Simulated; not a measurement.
# Structure of HCl

HCl in the tetragonal space group I4mm; a = 3.915 Å and c = 5.300 Å. Cell and atoms were relaxed with PBEsol.

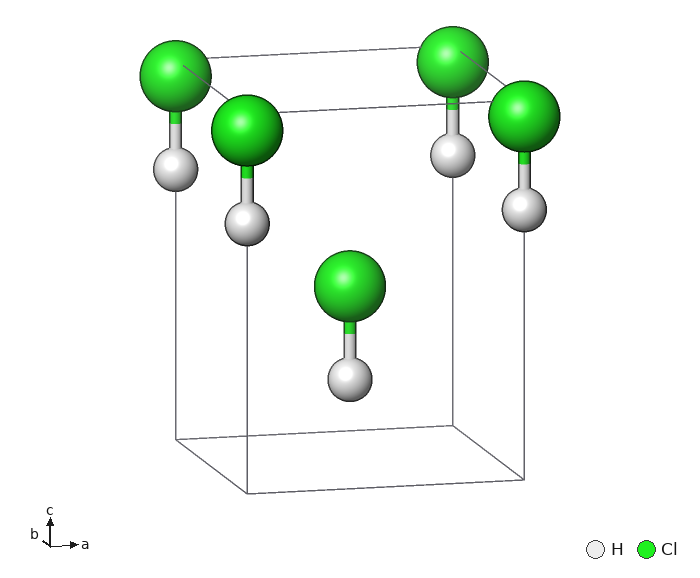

Thin lines mark the conventional cell.

Each H has one Cl neighbour, 1.30 Å away. Each Cl is bound to one H. The bonds drawn end within small groups of atoms, which aren't bound to one another.

With 2 formula units in a cell of 81.2 Å³ the density is 1.49 g/cm³. Whether HCl takes this structure at room conditions isn't tested here.

The run (cell relaxation, PBEsol, HCl, 2 atoms, k-mesh 8×8×8, cutoff 420 eV) took 5.6 s on 4 threads of Arm Neoverse V2, shared host.
